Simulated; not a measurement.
**C₂H₂Se: trial inputs and their diagnosis**

Aim: try 3 inputs for C₂H₂Se as typed, read how each ends, and find what has to change.

Program: an electronic-structure code, Gaussian basis. Level of theory: the settings change from run to run. These are calculated values, not measurements.

## Step 1: The molecule

The geometry comes from an earlier relaxation with PBE0-D4 in a triple-zeta def2 set; it is a stationary point.

SMILES `C#C[SeH]`, 5 atoms, charge 0, spin multiplicity 1.

Atoms are counted from 1 here; the program's logs count them from 0.

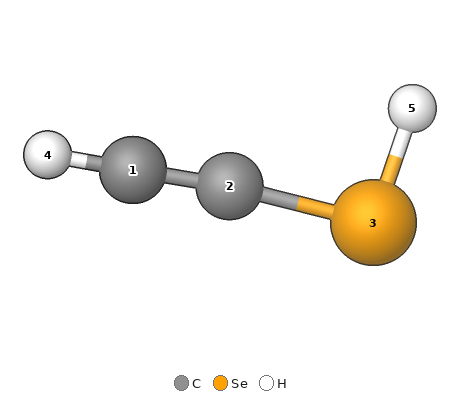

The structure; carbon grey, selenium orange, hydrogen white; atoms are numbered from 1 in the order of the file.

## Step 2: Input 1

in.yaml reads:

```yaml
crystal:
  periodic: [false, false, false]
  atoms:
    - {symbol: C, position_ang: [-0.837354, -1.059077, 0.066705]}
    - {symbol: C, position_ang: [0.145971, -0.248348, -0.019722]}
    - {symbol: Se, position_ang: [1.373857, 0.730060, 0.550175]}
    - {symbol: H, position_ang: [-1.628470, -1.530461, 0.172696]}
    - {symbol: H, position_ang: [1.297424, 2.009681, -0.557658]}
basis:
  gaussian: {orbitals: def2-TZVPD, fitting: {mean_field: def2-universal-jkfit}}
hamiltonian: {xc: {name: wPBEh}}
scf: {lower_state_search: light}
relax: {f_tol: 0.001, max_steps: 2}
output: {forces: true}
```

Started as:

```bash
dft run in.yaml --threads 2 --pin off --events-out ev --progress --plain --max-ram 4352MiB
```

Standard output:

```text
Functional definition: wPBEh
  name "wPBEh"
  cite "Heyd, Scuseria & Ernzerhof, J. Chem. Phys. 118, 8207 (2003) doi:10.1063/1.1564060"
  cite "Krukau, Vydrov, Izmaylov & Scuseria, J. Chem. Phys. 125, 224106 (2006) doi:10.1063/1.2404663"
  cite "Heyd & Scuseria, J. Chem. Phys. 120, 7274 (2004) doi:10.1063/1.1668634"
  cite "Ernzerhof & Perdew, J. Chem. Phys. 109, 3313 (1998) doi:10.1063/1.476928"
  cite "Perdew, Burke & Ernzerhof, Phys. Rev. Lett. 77, 3865 (1996) doi:10.1103/PhysRevLett.77.3865"
  parent pbe
  parameter a = 0.25
  parameter omega = 0.11/bohr
  exchange = wpbe_x - a*pbe_x_sr(omega) + a*exact_x_sr(omega)
  correlation = pbe_c
452 factors; integrals over basis functions are off by at most 8.6e-1 eV
452 factors; integrals over basis functions are off by at most 1.2e-6 eV
mean field evaluation 1: about -67432.3465 eV, gradient 6.2e1 eV
mean field evaluation 2: about -67363.5345 eV, gradient 1.3e2 eV
mean field evaluation 4: about -67442.0677 eV, gradient 1.2e1 eV
mean field evaluation 8: about -67442.4301 eV, gradient 1.0e-1 eV
mean field evaluation 16: about -67442.4331 eV, gradient 6.4e-5 eV
mean field -67442.43314054 eV, -2478.4637037918 hartree, gradient 6.4e-5 eV, S^2 0.000000; 0 other end points of the search recorded, 0 dependent functions left out
the calculation of the forces begins
reference -67442.43317839 eV, -2478.4637051829 hartree; 24, 24 occupied and 125, 125 virtual orbitals, 452 factors
relax step   1: F+E_penalty+E_count = -67442.43314054 eV  Δ(F+E_penalty+E_count) = +0.000e0 eV  max|allowed force component| = 1.138e1 eV/Å  Δτ_max = 0.0000 Å  (29 SCF iters, accepted)
these checks for a lower state are left out or cut short: starts, cluster_reference, orbital_swaps, neighbouring_geometries, increment
452 factors; integrals over basis functions are off by at most 4.8e-1 eV
452 factors; integrals over basis functions are off by at most 1.2e-6 eV
mean field -67443.81754798 eV, -2478.5145798268 hartree, gradient 7.6e-5 eV, S^2 0.000000; 0 other end points of the search recorded, 0 dependent functions left out
the calculation of the forces begins
reference -67443.81758626 eV, -2478.5145812336 hartree; 24, 24 occupied and 125, 125 virtual orbitals, 452 factors
relax step   2: F+E_penalty+E_count = -67443.81754798 eV  Δ(F+E_penalty+E_count) = -1.384e0 eV  max|allowed force component| = 2.594e0 eV/Å  Δτ_max = 0.1970 Å  (33 SCF iters, accepted)
Error: geometry relaxation did not converge after 2 steps: max|allowed force component| = 2.59e0 eV/Å (threshold 1.0e-3). Raise `relax.max_steps` over both its present limit and 2, loosen `relax.f_tol`, or start from a geometry closer to equilibrium. Where this run's directory can be resumed (`checkpoint.write`), a resume goes on for up to `relax.max_steps` more
```

It took 4.7 s on 2 threads of AMD EPYC 7B13, shared host; peak memory 0.33 GiB.

**Diagnosis.** It stopped unconverged. The relaxation is allowed too few steps for its threshold. The start was also shaken off the relaxed geometry, so there is far to go. Cure: raise relax.max_steps.

## Step 3: Input 2

in.yaml reads:

```yaml
crystal:
  periodic: [false, false, false]
  atoms:
    - {symbol: C, position_ang: [-1.686411, -1.803190, 0.138834]}
    - {symbol: C, position_ang: [0.084159, -0.383560, 0.279338]}
    - {symbol: Se, position_ang: [2.875096, 1.594918, 0.684175]}
    - {symbol: H, position_ang: [-3.261784, -3.046647, 0.000347]}
    - {symbol: H, position_ang: [2.083239, 3.499206, -1.180930]}
basis:
  gaussian: {orbitals: "6-31G*"}
hamiltonian: {xc: {name: rPW86-PBE}, dispersion: d3bjatm}
output: {forces: true}
```

Launched as before.

Standard output, shortened:

```text
Functional definition: rPW86-PBE
  name "rPW86-PBE"
  cite "Murray, Lee & Langreth, J. Chem. Theory Comput. 5, 2754 (2009) doi:10.1021/ct900365q"
  cite "Perdew, Burke & Ernzerhof, Phys. Rev. Lett. 77, 3865 (1996) doi:10.1103/PhysRevLett.77.3865"
  parent pbe
[...]
782 factors; their error is unknown
[...]
mean field -67455.82455360 eV, -2478.9558291449 hartree, gradient 3.6e-6 eV, S^2 0.000000; 7 other end points of the search recorded, 0 dependent functions left out
[...]
reference -67455.82465183 eV, -2478.9558327546 hartree; 24, 24 occupied and 45, 45 virtual orbitals, 782 factors
Total energy: -67455.89854355 eV, -2478.9585482252 hartree
Atom 0 at    -1.686411    -1.803190     0.138834 Å, force     0.728535     0.647087     0.013249 eV/Å
Atom 1 at     0.084159    -0.383560     0.279338 Å, force    -1.934262    -1.646365    -0.085531 eV/Å
Atom 2 at     2.875096     1.594918     0.684175 Å, force    -1.298401     0.790328    -1.402793 eV/Å
Atom 3 at    -3.261784    -3.046647     0.000347 Å, force     1.955723     1.526615     0.184224 eV/Å
Atom 4 at     2.083239     3.499206    -1.180930 Å, force     0.548404    -1.317665     1.290852 eV/Å
Dipole moment:    -0.260714    -0.204891    -0.023565 e Å
```

It took 7.5 s on 2 threads of AMD EPYC 7B13, shared host; peak memory 0.33 GiB.

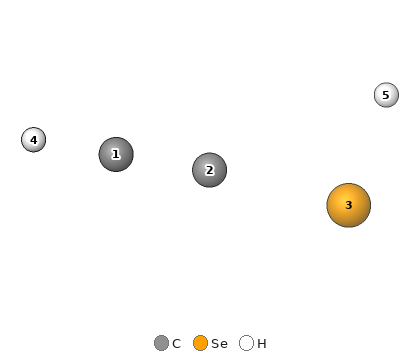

The geometry of this input.

**Diagnosis.** It ended without an error, which proves nothing about the input. The coordinates are in bohr but typed as ångström. The shortest distance is 2.01 Å (C1–H4), against 1.06 Å in the relaxed molecule. Its energy is no property of the relaxed molecule. Cure: take the coordinates from the file in ångström.

## Step 4: Input 3

in.yaml reads:

```yaml
crystal:
  periodic: [false, false, false]
  atoms:
    - {symbol: C, position_ang: [-0.892410, -0.954207, 0.073468]}
    - {symbol: C, position_ang: [0.044535, -0.202971, 0.147819]}
    - {symbol: Se, position_ang: [1.521435, 0.843994, 0.362050]}
    - {symbol: H, position_ang: [-1.726061, -1.612215, 0.000184]}
    - {symbol: H, position_ang: [1.102402, 1.851699, -0.624921]}
basis:
  gaussian: {orbitals: "6-31G*", final_grid: {core_spheres: 1, valence_spheres: 1, degree: 3}}
hamiltonian: {xc: {name: wB97M-V}}
output: {forces: true}
```

Same command.

Standard output, shortened:

```text
Functional definition: wB97M-V
  name "wB97M-V"
  cite "Mardirossian & Head-Gordon, J. Chem. Phys. 144, 214110 (2016) doi:10.1063/1.4952647"
  cite "Becke, J. Chem. Phys. 107, 8554 (1997) doi:10.1063/1.475007"
  cite "Vydrov & Van Voorhis, J. Chem. Phys. 133, 244103 (2010) doi:10.1063/1.3521275"
  # Of w^i u^j: cxij and so on, Table III.
[...]
  gx(w, u) = 1 - cx + cx01*u + cx10*w
  gss(w, u) = css00 + css04*u^4 + css10*w + css20*w^2 + css43*w^4*u^3
  gos(w, u) = cos00 + cos10*w + (cos20 + cos21*u)*w^2 + (cos60 + cos61*u)*w^6
[...]
      + integral(e_c_pw_mod_opposite_spin*gos(b97_w_opposite, b97_u_opposite)) + vv10(b, c)
682 factors; integrals over basis functions are off by at most 6.1e-4 eV
143 factors; integrals over basis functions are off by at most 1.2e-5 eV
[...]
mean field -67463.41673685 eV, -2479.2348367330 hartree, gradient 7.9e-5 eV, S^2 0.000000; 0 other end points of the search recorded, 0 dependent functions left out
[...]
reference -67463.41675136 eV, -2479.2348372661 hartree; 24, 24 occupied and 45, 45 virtual orbitals, 682 factors
Total energy: -67463.41675136 eV, -2479.2348372661 hartree
Atom 0 at    -0.892410    -0.954207     0.073468 Å, force   -13.141309    -9.293325    -1.923650 eV/Å
Atom 1 at     0.044535    -0.202971     0.147819 Å, force    21.001824    14.918023     3.025223 eV/Å
Atom 2 at     1.521435     0.843994     0.362050 Å, force    -7.829837    -0.498471    -4.720595 eV/Å
Atom 3 at    -1.726061    -1.612215     0.000184 Å, force    -0.588583    -0.389664    -0.104829 eV/Å
Atom 4 at     1.102402     1.851699    -0.624921 Å, force     0.557905    -4.736563     3.723851 eV/Å
Dipole moment:    -0.064587     0.124655    -0.130334 e Å
```

Wall time 3.2 s (2 threads of AMD EPYC 7B13, shared host); peak memory 0.33 GiB.

What is wrong: It ended without an error, which proves nothing about the input. The integration grid is far too coarse. Its energy carries the error of the grid. To mend it, drop final_grid and take the default grid.

## Step 5: Summary

| input | level | ended | cause | time |
| --- | --- | --- | --- | --- |
| 1 | wPBEh/def2-TZVPD | not converged | the relaxation is allowed too few steps for its threshold | 4.7 s |
| 2 | rPW86-PBE/6-31G* | converged | the coordinates are in bohr but typed as ångström | 7.5 s |
| 3 | wB97M-V/6-31G* | converged | the integration grid is far too coarse | 3.2 s |

1 not converged, 2 converged. The dangerous case is the input that converges on a wrong geometry, charge, spin, basis or grid: often only a look at the input shows it.
